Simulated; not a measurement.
# Muon sites in SiO2

Wanted: stable muon positions in SiO2, their energies and their couplings to electrons and nuclei. The muon is a hydrogen atom in the runs.

Program: an electronic-structure code. Level of theory: DFT, PBE, plane-wave PAW, PAW set soft_2, spin-polarised where the cell is neutral, scalar-relativistic. Results are calculated unless marked as measured.

### Step 1. Starting point

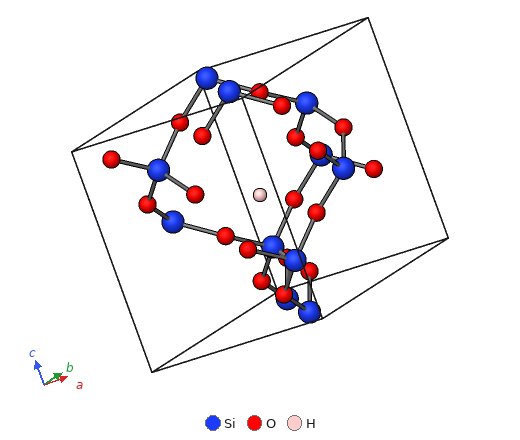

The cell as given, slightly off an axis (silicon blue, oxygen red, hydrogen pink). Some periodic images of atoms are drawn too.

The cell holds 25 atoms: 8 Si, 16 O and 1 H. Its edges and angles: a = 6.715 Å, b = 6.715 Å, c = 8.866 Å, α = 112.3°, β = 67.7°, γ = 90.0°. It derives from SiO2. Nearest the centre at fractional (0.003, 0.507, -0.003): H25 at 0.00 Å, O11 at 2.30 Å, O24 at 2.33 Å, O14 at 2.34 Å, O17 at 2.40 Å, Si2 at 2.99 Å, Si3 at 3.00 Å, Si4 at 3.04 Å. The cell carries charge +1.

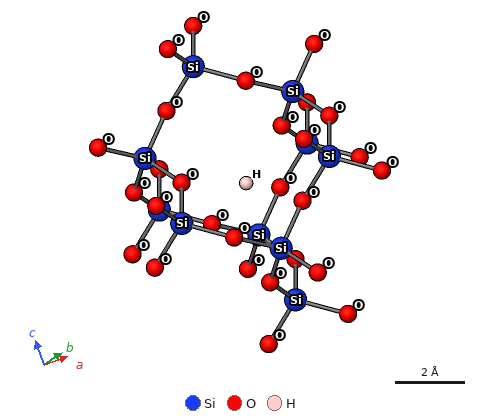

The atoms within 5 Å of the centre.

### Step 2. Start at (0.003, 0.507, -0.003), cell charge +1

The muon is put into a void, 2.30 Å from the nearest atom. The cell has one electron fewer, as for a bare positive muon.

Input file input.yaml:

```yaml
crystal:
  lattice:
    - [4.7481, -4.7481, 0.0]
    - [4.7481, 4.7481, 0.0]
    - [0.0, -4.7481, 7.488]
  atoms:
    - { symbol: Si, position: [0.625, 0.375, 0.25] }
    - { symbol: Si, position: [0.875, 0.625, 0.75] }
    - { symbol: Si, position: [0.125, 0.875, 0.25] }
    - { symbol: Si, position: [0.375, 0.125, 0.75] }
    - { symbol: Si, position: [0.0, 0.0, 0.0] }
    - { symbol: Si, position: [0.25, 0.25, 0.5] }
    - { symbol: Si, position: [0.5, 0.5, 0.0] }
    - { symbol: Si, position: [0.75, 0.75, 0.5] }
    - { symbol: O, position: [0.50081, 0.37581, 0.125] }
    - { symbol: O, position: [0.75081, 0.62581, 0.625] }
    - { symbol: O, position: [0.00081, 0.87581, 0.125] }
    - { symbol: O, position: [0.25081, 0.12581, 0.625] }
    - { symbol: O, position: [0.49919, 0.25081, 0.375] }
    - { symbol: O, position: [0.74919, 0.50081, 0.875] }
    - { symbol: O, position: [0.99919, 0.75081, 0.375] }
    - { symbol: O, position: [0.24919, 0.00081, 0.875] }
    - { symbol: O, position: [0.87419, 0.24919, 0.125] }
    - { symbol: O, position: [0.12419, 0.49919, 0.625] }
    - { symbol: O, position: [0.37419, 0.74919, 0.125] }
    - { symbol: O, position: [0.62419, 0.99919, 0.625] }
    - { symbol: O, position: [0.62581, 0.62419, 0.375] }
    - { symbol: O, position: [0.87581, 0.87419, 0.875] }
    - { symbol: O, position: [0.12581, 0.12419, 0.375] }
    - { symbol: O, position: [0.37581, 0.37419, 0.875] }
    - { symbol: H, position: [0.00344, 0.50709, -0.00267] }
total_charge: 1
kpoints:
  mp_grid: { grid: [2, 2, 2] }
scf:
  lower_state_search: "off"
  occupations: { method: fermi_dirac, width: 0.02 }
hamiltonian:
  xc: pbe
output:
  efg: { contact_densities: true, quadrupole_moments_barn: { O: -0.02558 } }
  forces: true
# [... lines on directions and stored grids left out ...]
relax:
  f_tol: 0.03
  max_steps: 35
```

Command:

```sh
dft run input.yaml --threads 2 --pin off --max-ram 5120MiB --backend cpu --events-out ev --progress --plain --runs-dir out
```

Numbers of over 12 decimals in the logs are rounded to 6 here.

What it wrote:

```text
Engine: dft, aarch64-unknown-linux-gnu
Pseudopotentials: kind: paw
Pseudopotential: Si, paw, valence charge 4, recommended cutoff 420 eV (normal), Si.paw
Pseudopotential: O, paw, valence charge 6, recommended cutoff 420 eV (normal), O.paw
Pseudopotential: H, paw, valence charge 1, recommended cutoff 420 eV (normal), H.paw
Functional definition: PBE
  parameter kappa = 0.804
  parameter beta = 0.066725
  exchange = pbe_x(kappa = kappa, mu = beta*pi^2/3)
  correlation = pbe_c(beta = beta)
Crystal: 25 atoms, lattice volume = 337.626 Å³
Basis set: ecut = 420 eV, 6625 PW (Γ), exchange–correlation on 90×90×120 points (8 copies of the dense FFT grid, shifted against one another)
Bands: 89, of which v1, the nominal top of the filled ones, is band 64 counted from 1 (63 counted from 0)
Symmetry: 1 space group operations
Space group: P1 (ITA 1), of the structure as read, at distance tolerance 7.0e-5 Å
k-points: 8
Non-local potential: Si, projectors of the file, l = 0: 2, l = 1: 2, l = 2: 2
Non-local potential: O, projectors of the file, l = 0: 2, l = 1: 2, l = 2: 1
Non-local potential: H, projectors of the file, l = 0: 2, l = 1: 1
PAW form: soft (Blöchl's): semilocal exchange-correlation on the pseudo side does not see the compensation charge
PAW one-centre angular grid: Si, 110 points (default); XC on 64 Gauss nodes
PAW one-centre angular grid: O, 110 points (default); XC on 64 Gauss nodes
PAW one-centre angular grid: H, 110 points (default); XC on 64 Gauss nodes
Initial density: superposition of atomic densities (neutral atoms scaled as one to the charged cell's electrons: chi_scale 0, normalization atom), corrected by the library's trained network
Initial wavefunctions: pseudopotential atomic-orbital guess
Functional: x = pbe(κ = 0.804, μ = 0.219515), c = pbe(β = 0.066725)
SCF iter   1: F=—  HF=-14210.239529 eV  |F-HF|=—  |Δ(HF+E_count)|=         —  Δρ=3.15e-2  dr2=6.05e0  ethr=1.77e-3  ⟨swp⟩=6.5  Hψ=3312  notcnv=0  defer=82
preconditioner: auto → Resta (q_TF=auto, 2.321 Å⁻¹)  ε∞=2.9  [insulator: Δε(μ)=3.836 eV  Ē_g=16.739 eV  σ=0.020 eV  W_gap=1.00  n_scr=76 (ndim 8)  ℏωp=22.9 eV  f_vac=0.181  D(μ)=0.00/eV (n_scr^D=0)  ε∞_Penn≈2.9]
SCF iter   2: F=—  HF=-14208.388589 eV  |F-HF|=—  |Δ(HF+E_count)|=    1.85e0  Δρ=1.19e-2  dr2=1.01e0  ethr=1.77e-3  ⟨swp⟩=3.0  Hψ=1155  notcnv=0  defer=153
SCF iter   3: F=—  HF=-14208.077585 eV  |F-HF|=—  |Δ(HF+E_count)|=   3.11e-1  Δρ=4.82e-3  dr2=6.07e-2  ethr=7.87e-4  ⟨swp⟩=3.8  Hψ=1045  notcnv=0  defer=153
SCF iter   4: F=—  HF=-14208.067151 eV  |F-HF|=—  |Δ(HF+E_count)|=   1.04e-2  Δρ=2.38e-3  dr2=1.33e-2  ethr=4.74e-5  ⟨swp⟩=3.0  Hψ=1171  notcnv=0  defer=153
[...]
Fermi energy:    4.125405 eV
[...]
--- Forces (eV/Å), atoms counted from 1 ---
  atom   1  Si    -0.00102604     0.00215492    -0.00166085
  atom   2  Si    -0.00561313    -0.00011144     0.00141443
  atom   3  Si     0.00200852     0.00411307     0.00024937
  atom   4  Si    -0.00155783     0.00050001    -0.00120023
  atom   5  Si    -0.00474022     0.00162242    -0.00360910
  atom   6  Si    -0.00140451     0.00422468     0.00347871
  atom   7  Si     0.00138601     0.00257577    -0.00090616
  atom   8  Si     0.00708971    -0.00205992     0.00426677
[...]
atom  22  O      0.00664205     0.00571258     0.00225935
  atom  23  O     -0.00022762    -0.00140870     0.00120333
  atom  24  O      0.00132582    -0.00159677     0.00087600
  atom  25  H      0.01961801     0.00215616     0.00523923
  max |Σ_I F_I| component: 2.77e-5 eV/Å
--- PAW observables at the nuclei: V_zz in 10²¹ V/m², potentials from the cell's mean, atoms counted from 1 ---
[...]
atom  24  O  V_zz =    +8.810186   η = 0.3556   by run symmetry: allowed   C_q = -5.4493 MHz
            electrostatic potential = -618.324437 V   contact ρ = 2154.135771 e/Å³
  atom  25  H  V_zz =    +3.652857   η = 0.1426   by run symmetry: allowed
            electrostatic potential = -33.736506 V   contact ρ = 2.800355 e/Å³
--- Band table (eV; the first three rows and the last of 8) ---
  k-point 0: bands = [... 60 lower, 1.1024, 1.1427, 1.2195, 1.3285, 6.9155, 9.2140, 9.9500, 9.9984, ... 21 higher]
  k-point 1: bands = [... 60 lower, 1.0978, 1.1483, 1.1895, 1.3067, 7.6988, 8.4029, 9.6641, 10.2497, ... 21 higher]
  k-point 2: bands = [... 60 lower, 1.0976, 1.1564, 1.2021, 1.2321, 7.9906, 8.7099, 9.5687, 9.8712, ... 21 higher]
  k-point 7: bands = [... 60 lower, 1.0405, 1.1004, 1.1323, 1.1921, 8.3949, 9.1901, 9.3697, 9.6118, ... 21 higher]
--- Relaxed structure (17 steps of the walk, 15 accepted, 0 SCFs on fresh bases) ---
  F+E_penalty+E_count = -14211.90846033 eV   max|allowed force component| = 1.962e-2 eV/Å
  atoms:
    - { symbol: Si, position: [0.622653, 0.363004, 0.247641] }
    - { symbol: Si, position: [0.878705, 0.615863, 0.743564] }
    - { symbol: Si, position: [0.135539, 0.860531, 0.255722] }
    - { symbol: Si, position: [0.384260, 0.119331, 0.743215] }
    - { symbol: Si, position: [0.00635744, 0.00284874, -0.014023] }
    - { symbol: Si, position: [0.250632, 0.240788, 0.497596] }
    - { symbol: Si, position: [0.509230, 0.488520, -0.00575634] }
    - { symbol: Si, position: [0.746393, 0.736062, 0.497565] }
    - { symbol: O, position: [0.505309, 0.358888, 0.116739] }
    - { symbol: O, position: [0.745329, 0.613122, 0.624134] }
    - { symbol: O, position: [0.00222112, 0.856555, 0.116333] }
    - { symbol: O, position: [0.248998, 0.117000, 0.624254] }
    - { symbol: O, position: [0.501446, 0.233194, 0.368935] }
    - { symbol: O, position: [0.761531, 0.503208, 0.882116] }
    - { symbol: O, position: [0.998861, 0.726964, 0.364852] }
    - { symbol: O, position: [0.259358, -0.00115617, 0.875600] }
[...]
- { symbol: O, position: [0.622763, 0.615198, 0.369650] }
    - { symbol: O, position: [0.881178, 0.868423, 0.867833] }
    - { symbol: O, position: [0.121773, 0.113688, 0.372763] }
    - { symbol: O, position: [0.388427, 0.370347, 0.864250] }
    - { symbol: H, position: [-0.086604, 0.739992, 0.100797] }
[key lines of the parts left out:]
SCF converged after 7 iterations
Free energy (F): -14211.908460 eV
```

Wall time 2.1 min (2 threads of Arm Neoverse V1, shared host); peak memory 0.78 GiB.

Relaxation path:

```
step  energy less that of the first step (eV)  largest force component (eV/Å)
   1                                   0.0000                          1.5926
   2                                  -0.1979                          1.2247
   3                                  -0.5461                          1.3396
   4                                  -0.9131                          1.8096
   5                                  -1.4690                          2.6215
   6                                  -2.4895                          2.8517
   7                                  -3.2287                          4.3956
   8                                  -3.6730                          0.8216
   9                                  -3.7498                          0.7514
  10                                  -3.7953                          0.3663
  11                                  -3.8205                          0.2004
  12                                  -3.8367                          0.1101
  13                                  -3.8401                          0.0602
  14                                  -3.8400                          0.0954
  15                                  -3.8401                          0.0606
  16                                  -3.8400                          0.0954
  17                                  -3.8406                          0.0196
```

Relaxation steps 14, 16 were tried and not accepted.

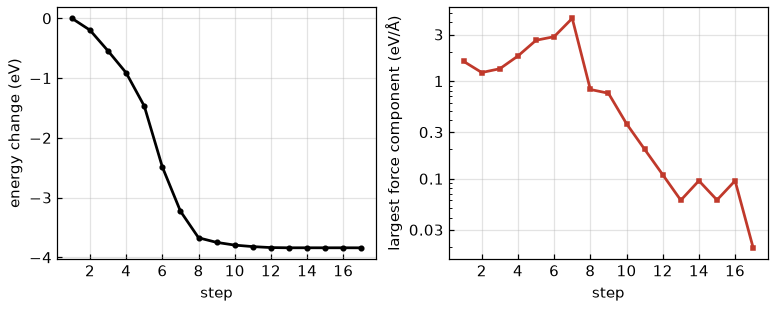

Energy and largest force along the relaxation.

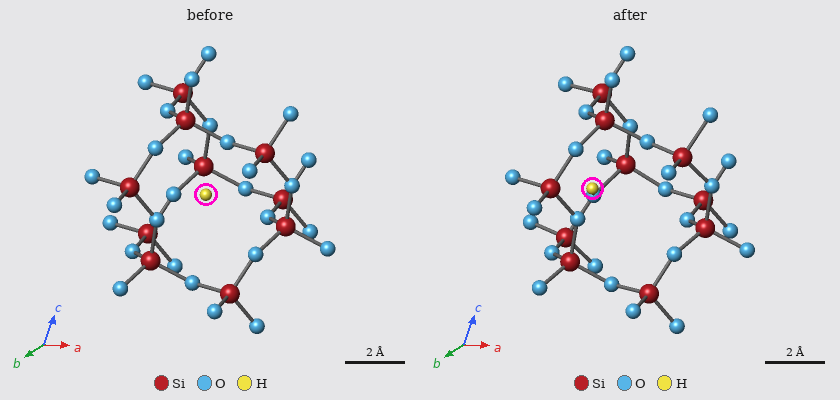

Before and after: the atoms that start within 5 Å of the centre. H25, which moves most, is ringed if it is among them.

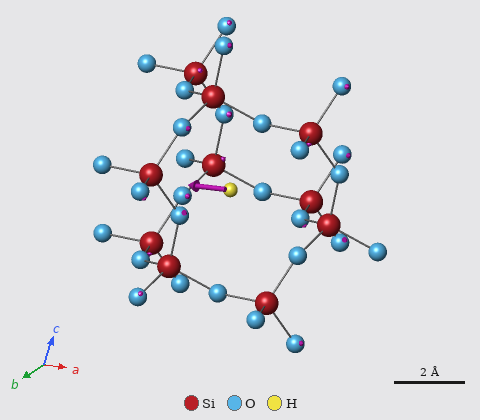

Displacements in the relaxation near the centre, scaled; the longest in the cell stands for 1.47 Å.

The atoms that moved most (Å):

```
atom      dx      dy      dz  length
 H25   0.678   1.042   0.775   1.465
 Si3  -0.019  -0.146   0.043   0.153
 O15  -0.115  -0.063  -0.076   0.152
 Si5   0.044   0.050  -0.105   0.124
 O11  -0.085  -0.057  -0.065   0.121
 O14   0.070  -0.081   0.053   0.120
 O13  -0.073  -0.066  -0.045   0.108
  O9  -0.059  -0.062  -0.062   0.106
```

Final coordinates:

```xyz
25
Lattice="4.7481 -4.7481 0.0000 4.7481 4.7481 0.0000 0.0000 -4.7481 7.4880" Properties=species:S:1:pos:R:3 pbc="T T T"
Si    4.6800   -2.4087    1.8543
Si    7.0964   -4.7785    5.5678
Si    4.7294    2.2281    1.9148
Si    2.3911   -4.7868    5.5652
Si    0.0437    0.0499   -0.1050
Si    2.3333   -2.4094    3.7260
Si    4.7374   -0.0710   -0.0431
Si    7.0388   -2.4115    3.7258
O     4.1033   -1.2495    0.8741
O     6.4501   -3.5912    4.6735
O     4.0776    3.5041    0.8711
O     1.7378   -3.5908    4.6744
O     3.4881   -3.0254    2.7626
O     6.0051   -5.4149    6.6053
O     8.1944   -3.0233    2.7320
O     1.2260   -5.3944    6.5565
O     5.3249   -3.6207    0.9542
O     2.9462   -1.2041    4.6233
O     5.3188    1.1293    0.9097
O     7.6996   -1.2326    4.6217
O     5.8780   -1.7911    2.7679
O     8.3073   -4.1811    6.4983
O     1.1180   -1.8083    2.7912
O     3.6027   -4.1894    6.4715
H     3.1024    3.4462    0.7548
```

Nearest to the muon at the end: O 0.98 Å, Si 2.33 Å, Si 2.34 Å, O 2.55 Å, O 2.60 Å, O 2.64 Å. The second moment of the nuclear dipoles gives a zero-field width Δ of 0.019 μs⁻¹, carried by rare isotopes, so the decay isn't the Gaussian Kubo-Toyabe form.

### Step 3. Start at (0.003, 0.507, -0.003), neutral cell

The muon is put into a void, 2.30 Å from the nearest atom. The cell keeps the electron, as for muonium.

Edit input.yaml of step 2 so:

```diff
@@ -30,4 +30,5 @@
     - { symbol: O, position: [0.37581, 0.37419, 0.875] }
-    - { symbol: H, position: [0.00344, 0.50709, -0.00267] }
-total_charge: 1
+    - { symbol: H, position: [0.00344, 0.50709, -0.00267], spin: 0.8 }
+magnetization:
+  spin_polarized: true
 kpoints:
```

What it wrote:

```text
[...]
Crystal: 25 atoms, lattice volume = 337.626 Å³
Basis set: ecut = 420 eV, 6625 PW (Γ), exchange–correlation on 90×90×120 points (8 copies of the dense FFT grid, shifted against one another)
Bands: 90, of which v1, the nominal top of the filled ones, is band 65 counted from 1 (64 counted from 0)
Symmetry: 1 space group operations
[...]
k-points: 8
[...]
Starting moments: Σ|m| = 0.8 μB on 1 of 25 sites
[...]
SCF iter   1: F=—  HF=-14219.137217 eV  |F-HF|=—  |Δ(HF+E_count)|=         —  Δρ=6.20e-2 (↑6.20e-2 ↓6.10e-2)  dr2=4.65e1  dr2_m=3.72e-2  M=1.000 μB ∫|m|=1.003 μB  β_m=1.00  ethr=3.10e-3  ⟨swp⟩=6.4  Hψ=6378  notcnv=0  defer=63
[...]
spin=Collinear: Resta preconditioning applied to the charge; magnetization (m = ρ↑ − ρ↓) channel mixes plain (no charge-response kernel on spin).
[...]
- { symbol: Si, position: [-1.7759733895655744e-5, 0.000415551, 0.000189001] }
    - { symbol: Si, position: [0.249575, 0.250875, 0.501047] }
    - { symbol: Si, position: [0.500293, 0.500114, -0.000445416] }
    - { symbol: Si, position: [0.750757, 0.749706, 0.498705] }
    - { symbol: O, position: [0.499811, 0.374524, 0.124534] }
    - { symbol: O, position: [0.750256, 0.624440, 0.623687] }
    - { symbol: O, position: [-0.0010746, 0.879235, 0.127727] }
    - { symbol: O, position: [0.248902, 0.124006, 0.625153] }
    - { symbol: O, position: [0.499813, 0.250397, 0.376066] }
    - { symbol: O, position: [0.749037, 0.499005, 0.872007] }
    - { symbol: O, position: [1.001729, 0.749053, 0.374599] }
    - { symbol: O, position: [0.250556, -6.577043905370283e-5, 0.875216] }
[...]
- { symbol: O, position: [0.623921, 0.626261, 0.374572] }
    - { symbol: O, position: [0.874332, 0.875934, 0.875260] }
    - { symbol: O, position: [0.124349, 0.126388, 0.376030] }
    - { symbol: O, position: [0.379043, 0.373658, 0.872057] }
    - { symbol: H, position: [-0.000150464, 0.500382, 0.000314462] }
[key lines of the parts left out:]
SCF converged after 6 iterations
Magnetization: 1.0000 μB (65.0000 up, 64.0000 down)
Free energy (F): -14205.792789 eV
Fermi energy:    5.031585 eV
```

Wall time 67 s (2 threads); peak memory 0.9 GiB; 2.2 min of CPU time.

The steps of the relaxation:

```
step  energy less that of the first step (eV)  largest force component (eV/Å)
   1                                   0.0000                          0.1478
   2                                  -0.0088                          0.1076
   3                                  -0.0204                          0.0482
   4                                  -0.0209                          0.0038
```

The atoms that moved most (Å):

```
atom      dx      dy      dz  length
 H25  -0.049  -0.029   0.022   0.061
 O24   0.013  -0.004  -0.022   0.026
 O14  -0.009   0.006  -0.022   0.025
 O11   0.007   0.012   0.020   0.025
 O17  -0.003  -0.010   0.020   0.023
 O18   0.022   0.003   0.001   0.022
 O21   0.001   0.021  -0.003   0.021
 O15   0.004  -0.018  -0.003   0.019
```

The relaxed structure:

```cif
data_structure
_symmetry_space_group_name_H-M 'P 1'
_symmetry_Int_Tables_number 1
_cell_length_a 6.7148
_cell_length_b 6.7148
_cell_length_c 8.8665
_cell_angle_alpha 112.251
_cell_angle_beta 67.749
_cell_angle_gamma 90.000
_cell_volume 337.63
loop_
_atom_site_label
_atom_site_type_symbol
_atom_site_fract_x
_atom_site_fract_y
_atom_site_fract_z
_atom_site_occupancy
Si1 Si 0.62380 0.37543 0.25069 1
Si2 Si 0.87528 0.62580 0.74907 1
Si3 Si 0.12571 0.87596 0.25068 1
Si4 Si 0.37581 0.12392 0.74907 1
Si5 Si 0.99998 0.00042 0.00019 1
Si6 Si 0.24958 0.25087 0.50105 1
Si7 Si 0.50029 0.50011 0.99955 1
Si8 Si 0.75076 0.74971 0.49871 1
O9 O 0.49981 0.37452 0.12453 1
O10 O 0.75026 0.62444 0.62369 1
O11 O 0.99893 0.87924 0.12773 1
O12 O 0.24890 0.12401 0.62515 1
O13 O 0.49981 0.25040 0.37607 1
O14 O 0.74904 0.49900 0.87201 1
O15 O 0.00173 0.74905 0.37460 1
O16 O 0.25056 0.99993 0.87522 1
O17 O 0.87352 0.24915 0.12771 1
O18 O 0.12612 0.50184 0.62519 1
O19 O 0.37584 0.75071 0.12449 1
O20 O 0.62624 0.99994 0.62372 1
O21 O 0.62392 0.62626 0.37457 1
O22 O 0.87433 0.87593 0.87526 1
O23 O 0.12435 0.12639 0.37603 1
O24 O 0.37904 0.37366 0.87206 1
H25 H 0.99985 0.50038 0.00031 1
```

Nearest to the muon at the end: O 2.36 Å, O 2.36 Å, O 2.36 Å, O 2.36 Å, Si 3.03 Å, Si 3.03 Å. The cell keeps 1.00 μB; muon coupling A_iso 4649 MHz.

(Part 1 of 2 ends here.)

[Logs are printed without paths, hosts, clocks, repeated set-up lines and the standing remarks that a program may print on its own settings, such as how far it seeks lower states.]

[Hosts, paths, dates, database ids (printed as entryN), source tags and the programs' standing remarks are cut or masked in the printed files.]
